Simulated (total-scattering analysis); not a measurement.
# Picking out the neighbours of Cr in liquid Fe₃₂Ni₁₀Cr₅₈

400 atoms of liquid Fe₃₂Ni₁₀Cr₅₈ at 2330 K were simulated by classical molecular dynamics, 2NN MEAM potential (Wang, Kwon, Kim and Lee, npj Comput. Mater. 9, 60 (2023)). The density is 6.46 g/cm³. All curves are averages over 8.0 ps. How it was made: 400 atoms placed at random at 6.67 g/cm³, melted at 2940 K for 8 ps, cooled at 100 K/ps. Whether it lies above its melting point isn't tested. F(Q) was worked out twice from the same atoms, with all Cr as ⁵²Cr and as ⁵⁰Cr.

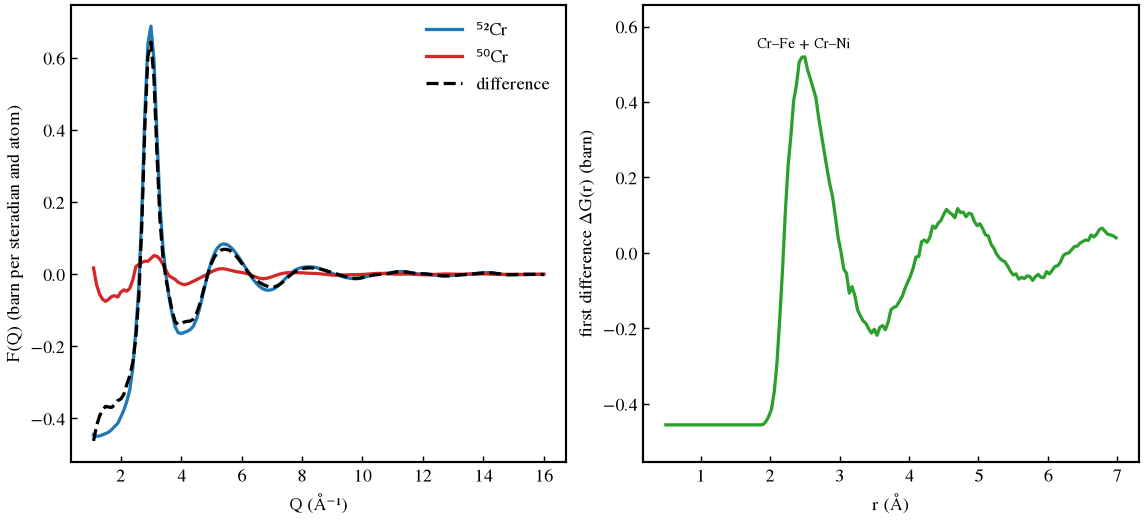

⁵²Cr scatters neutrons with a length of 4.91 fm, ⁵⁰Cr with −4.50 fm. All other atoms scatter as before, so in the difference of the two F(Q) every pair without Cr cancels. What is left weighs Cr–Fe with 72 %, Cr–Ni with 25 % and Cr–Cr with 3 %. The right panel shows the same difference by distance, taken straight from the pair functions: a peak at 2.48 Å for Cr–Fe and Cr–Ni. The negative length of ⁵⁰Cr turns the waves of its pairs with other elements upside down, where they cancel part of the others: its F(Q) varies much less.

Measured cost: 4.1 min on 1 thread of Arm Neoverse V1, shared host (LAMMPS, dynamics of 37778 steps in all, Cr233Fe126Ni41, 400 atoms).
